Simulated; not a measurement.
**Single-point calculation, with input and output: MoTe2**

The run: single-point calculation of MoTe2 (P6₃/mmc, 6 atoms in the cell). Method and program: DFT LDA, scalar-relativistic, plane waves, PAW, no spin polarisation.

The structure derives from a Materials Project entry. Figures and captions count atoms from 1; the log counts them from 0 in places.

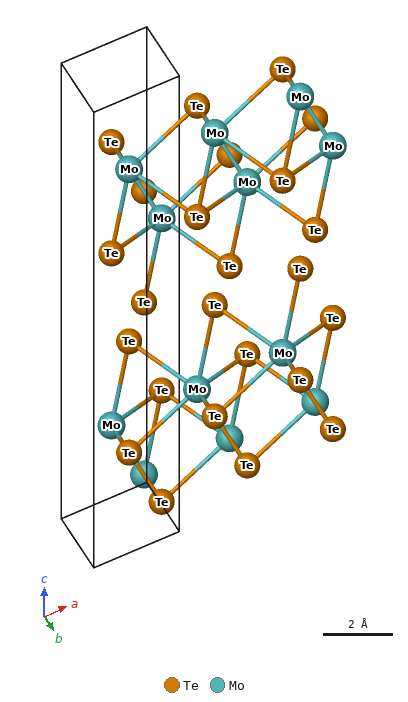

Figure 1. The structure (ball-and-stick view of the cell of the calculation, repeated 3 × 2 × 1, seen at an oblique angle). Near neighbours in the crystal (not all of them lie inside the picture): Te has 3 Mo at 2.73 Å; Mo has 6 Te at 2.73 Å.

Results in brief:

| quantity | value |
| --- | --- |
| outcome | converged |
| space group (tolerance 0.01 Å) | P6₃/mmc (194) |
| electrons treated | 92 |
| free energy | −36996.0542 eV |
| Fermi energy | 11.293 eV |
| gap on the k-point mesh | 0.92 eV |
| pressure | −4.64 GPa |
| largest force (length of the vector) | 0.311 eV/Å |
| hardware | 4 threads of Arm Neoverse V2, 24 GiB of memory available, shared host |
| wall time | 1.3 s (CPU time 4.7 s) |
| peak memory | 0.53 GiB |

The input:
```yaml
crystal:
  lattice:
    - [3.56565456, 0.0, 0.0]
    - [-1.78282728, 3.08794743, 0.0]
    - [0.0, 0.0, 14.64777841]
  atoms:
    - { symbol: Te, position: [0.33333333, 0.66666667, 0.62782269] }
    - { symbol: Te, position: [0.66666667, 0.33333333, 0.12782269] }
    - { symbol: Te, position: [0.66666667, 0.33333333, 0.37217731] }
    - { symbol: Te, position: [0.33333333, 0.66666667, 0.87217731] }
    - { symbol: Mo, position: [0.33333333, 0.66666667, 0.25] }
    - { symbol: Mo, position: [0.66666667, 0.33333333, 0.75] }
basis:
  ecutwfc: 420
kpoints:
  mp_grid: { grid: [6, 6, 2] }
hamiltonian:
  xc: lda
scf:
  occupations: { method: gaussian, width: 0.1 }
output:
  forces: true
  stress: true
  eigenvalues: true
```

Command:
```bash
dft run input.yaml --threads 4 --pin off --max-ram 8192MiB --backend cpu --events-out ev --progress --plain --runs-dir out
```

What the program printed:
```
Engine: dft, aarch64-unknown-linux-gnu
Pseudopotentials: kind: paw
Pseudopotential: Te, paw, valence charge 16, recommended cutoff 420 eV (normal), Te.paw
Pseudopotential: Mo, paw, valence charge 14, recommended cutoff 420 eV (normal), Mo.paw
Functional definition: SPW92
  exchange = slater_x
  correlation = pw_c
Crystal: 6 atoms, lattice volume = 161.280 Å³
Basis set: ecut = 420 eV, 3151 PW (Γ)
Bands: 56, of which v1, the nominal top of the filled ones, is band 46 counted from 1 (45 counted from 0)
Symmetry: 24 space group operations
Space group: P63/mmc (ITA 194), of the structure as read, at distance tolerance 5.4e-5 Å
k-points: 14 of 72
Non-local potential: Te, projectors of the file, l = 0: 2, l = 1: 2, l = 2: 2, l = 3: 2
Non-local potential: Mo, projectors of the file, l = 0: 3, l = 1: 2, l = 2: 2, l = 3: 1
PAW form: soft (Blöchl's): semilocal exchange-correlation on the pseudo side does not see the compensation charge
PAW frozen core: Te, regenerated for the run's functional, and the local potential with it (the file was generated under x = pbe(κ = 0.804, μ = 0.2195149727645171), c = pbe(β = 0.06672455060314922))
PAW frozen core: Mo, regenerated for the run's functional, and the local potential with it (the file was generated under x = pbe(κ = 0.804, μ = 0.2195149727645171), c = pbe(β = 0.06672455060314922))
PAW one-centre angular grid: Te, 590 points (default); XC on 64 Gauss nodes
PAW one-centre angular grid: Mo, 590 points (default); XC on 64 Gauss nodes
Initial density: superposition of atomic densities (neutral atoms: chi_scale 0, normalization atom), corrected by the library's trained network
Initial wavefunctions: pseudopotential atomic-orbital guess
Functional: x = slater, c = lda
SCF iter   1: F=—  HF=-36996.057560 eV  |F-HF|=—  |Δ(HF+E_count)|=         —  Δρ=6.73e-3  dr2=3.67e-2  ethr=1.77e-3  ⟨swp⟩=6.9  Hψ=2974  notcnv=0
preconditioner: auto → Resta (q_TF=auto, 2.485 Å⁻¹)  ε∞=6.7  [insulator: Δε(μ)=0.933 eV  Ē_g=7.325 eV  σ=0.100 eV  W_gap=1.00  n_scr=52 (ndim 8)  ℏωp=17.5 eV  f_vac=0.060  D(μ)=0.00/eV (n_scr^D=0)  ε∞_Penn≈6.7]
SCF iter   2: F=—  HF=-36996.054948 eV  |F-HF|=—  |Δ(HF+E_count)|=   2.61e-3  Δρ=3.60e-3  dr2=1.22e-2  ethr=3.99e-5  ⟨swp⟩=2.1  Hψ=1147  notcnv=0
SCF iter   3: F=—  HF=-36996.054500 eV  |F-HF|=—  |Δ(HF+E_count)|=   4.48e-4  Δρ=1.82e-3  dr2=4.77e-3  ethr=1.32e-5  ⟨swp⟩=2.4  Hψ=965  notcnv=0
automatic band count: iteration 3 solves 54 bands in place of 56: the levels show a gap, and the empty bands left out lie too high to hold charge; the band table lists the bands solved (type scf.n_extra_bands for more)
SCF iter   4: F=—  HF=-36996.054187 eV  |F-HF|=—  |Δ(HF+E_count)|=   3.13e-4  Δρ=2.61e-4  dr2=1.07e-4  ethr=5.18e-6  ⟨swp⟩=2.0  Hψ=816  notcnv=0
SCF iter   5: F=—  HF=-36996.054201 eV  |F-HF|=—  |Δ(HF+E_count)|=   1.44e-5  Δρ=7.04e-5  dr2=9.28e-6  ethr=1.16e-7  ⟨swp⟩=2.0  Hψ=997  notcnv=0
SCF iter   6: F=—  HF=-36996.054209 eV  |F-HF|=—  |Δ(HF+E_count)|=   8.41e-6  Δρ=1.66e-5  dr2=7.73e-7  ethr=1.01e-8  ⟨swp⟩=2.1  Hψ=906  notcnv=0
SCF iter   7: F=-36996.054210 eV  HF=-36996.054210 eV  |F-HF|=1.97e-8  |Δ(HF+E_count)|=   3.82e-7  Δρ=5.85e-6  dr2=6.89e-8  ethr=1.09e-10  ⟨swp⟩=6.9  Hψ=2902  notcnv=0
SCF 1 converged in 7 iterations: F = -36996.054210 eV  dr2 = 6.89e-8
  greatest PAW one-centre occupation: 0.999 electrons in one spin orbital (limit 2), on the Te atom at site 2 (counted from 0), in its partial waves of l = 2
```

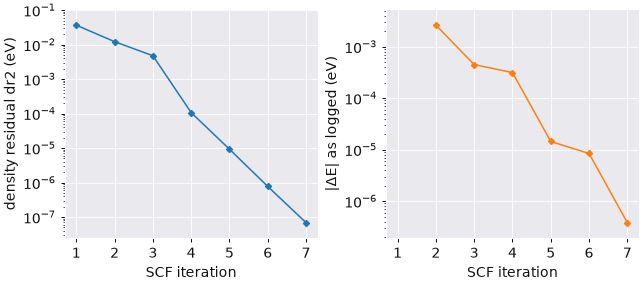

Figure 2. Convergence of the self-consistent field: density residual dr2 and size of the energy change against the SCF iteration. The residual falls at every step.

```
SCF converged after 7 iterations
Free energy (F): -36996.054210 eV
Harris-Foulkes:  -36996.054210 eV  (|F-HF|=1.97e-8)
Internal energy: -36996.054210 eV  (E = F + TS)
E sigma→0 (E₀):  -36996.054210 eV
Fermi energy:    11.292701 eV
--- Per-component energies (eV) ---
  E_band       = -1276.995092
  E_kinetic    = 1611.357058
  E_local      = -8477.322155  (includes V_loc(G=0)·N_el)
  E_nonlocal   = -920.751355
  E_hartree    = 4607.298930
  E_xc         = -860.356303
  E_vxc        = -876.978255  (∫ρ·V_xc dr)
  E_paw        = -24220.985185  (= ΣΔE_a)
  E_vpaw       = -1827.913354  (= ΣTr[D̂ρ^β])
  E_aug_tail   = -0.000760  (compensation charges beyond the density's cutoff)
  E_ewald      = -8738.954717
  E_core_change = 3.660277  (= ΣΔE_core)
  E_smearing   = -0.000000  (= −TS)
  E_closure    = 0.000000  (closes the sum)
  Σ components = -36996.054210   (vs F -36996.054210, Δ=0.00e0)
--- Forces (eV/Å), atoms counted from 1 ---
  atom   1  Te    -0.00000000     0.00000000     0.31139771
  atom   2  Te    -0.00000000    -0.00000000     0.31139771
  atom   3  Te     0.00000000    -0.00000000    -0.31139771
  atom   4  Te     0.00000000     0.00000000    -0.31139771
  atom   5  Mo     0.00000000     0.00000000     0.00000000
  atom   6  Mo    -0.00000000    -0.00000000    -0.00000000
  max |Σ_I F_I| component: 1.27e-17 eV/Å
--- Stress (GPa, compression-positive) ---
       -5.021269      -0.000000      -0.000000
        0.000000      -5.021269       0.000000
       -0.000000       0.000000      -3.864511
  P = ⅓ Tr σ = -4.6357 GPa (-46.357 kbar)
--- Band table (eV; the first three rows and the last of 14) ---
  k-point 0: bands = ["-49.7898", "-49.7898", "-25.6162", "-25.6162", "-25.6161", "-25.6161", "-25.6035", "-25.6035", "-25.6034", "-25.6034", "-25.5536", "-25.5536", "-25.5532", "-25.5532", "-25.5427", "-25.5427", "-25.5423", "-25.5423", "-25.5323", "-25.5316", "-25.5224", "-25.5218", "-23.9871", "-23.9871", "-23.8586", "-23.8586", "-23.8586", "-23.8586", "-1.9172", "-1.7554", "-1.0051", "-0.7426", "5.3984", "6.2559", "8.2224", "9.0440", "9.0440", "9.0517", "9.0517", "9.8275", "9.8275", "9.8452", "9.8452", "10.0420", "10.2755", "10.8418", "13.7217", "13.7217", "13.7879", "13.7879", "13.9747", "13.9747", "14.1042", "14.1042"]
  k-point 1: bands = ["-49.7898", "-49.7898", "-25.6162", "-25.6162", "-25.6162", "-25.6162", "-25.6034", "-25.6034", "-25.6034", "-25.6034", "-25.5534", "-25.5534", "-25.5534", "-25.5534", "-25.5425", "-25.5425", "-25.5425", "-25.5425", "-25.5319", "-25.5319", "-25.5221", "-25.5221", "-23.9871", "-23.9871", "-23.8586", "-23.8586", "-23.8586", "-23.8586", "-1.8462", "-1.8462", "-0.8650", "-0.8650", "5.7533", "5.7533", "9.0300", "9.0300", "9.0478", "9.0478", "9.0478", "9.0478", "9.8363", "9.8363", "9.8363", "9.8363", "10.7202", "10.7202", "13.7470", "13.7470", "13.7470", "13.7470", "14.0471", "14.0471", "14.0471", "14.0471"]
  k-point 2: bands = ["-49.7878", "-49.7878", "-25.6132", "-25.6131", "-25.6110", "-25.6110", "-25.6080", "-25.6079", "-25.5990", "-25.5989", "-25.5556", "-25.5552", "-25.5545", "-25.5542", "-25.5489", "-25.5486", "-25.5431", "-25.5427", "-25.5302", "-25.5298", "-25.5198", "-25.5193", "-23.9707", "-23.9707", "-23.8903", "-23.8903", "-23.8642", "-23.8642", "-1.5568", "-1.3994", "-0.7505", "-0.5093", "5.7946", "6.6286", "7.9478", "8.2589", "8.3001", "8.7904", "9.3308", "9.3516", "9.3895", "9.4194", "9.7109", "10.0640", "10.4818", "10.5147", "12.6111", "12.8591", "12.9455", "13.0977", "13.2918", "13.4670", "13.9444", "14.1199"]
  k-point 13: bands = ["-49.7812", "-49.7812", "-25.6212", "-25.6212", "-25.6002", "-25.6002", "-25.5931", "-25.5931", "-25.5927", "-25.5927", "-25.5717", "-25.5717", "-25.5590", "-25.5590", "-25.5477", "-25.5477", "-25.5474", "-25.5474", "-25.5260", "-25.5260", "-25.5111", "-25.5111", "-23.9636", "-23.9636", "-23.9206", "-23.9206", "-23.9144", "-23.9144", "0.3181", "0.3181", "0.5684", "0.5684", "6.3090", "6.3090", "6.4500", "6.4500", "7.0266", "7.0266", "7.5955", "7.5955", "8.1202", "8.1202", "9.0547", "9.0547", "10.7186", "10.7186", "11.7665", "11.7665", "12.6389", "12.6389", "13.2117", "13.2117", "14.4971", "14.4971"]
```

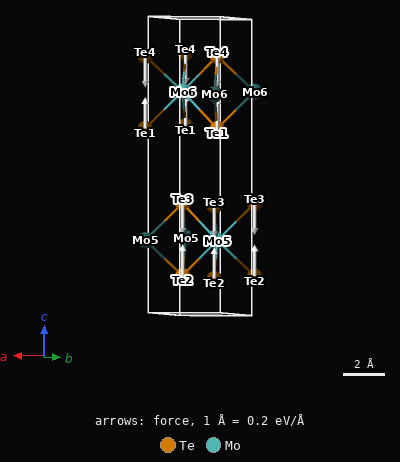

Figure 3. Forces on the atoms as white arrows (ball-and-stick view of the cell of the calculation, seen at an oblique angle; neighbours outside the cell are drawn fainter; atoms are numbered from 1 in the order of the input). The largest act on all 4 Te atoms (0.31 eV/Å). The geometry is not a stationary point of this energy.
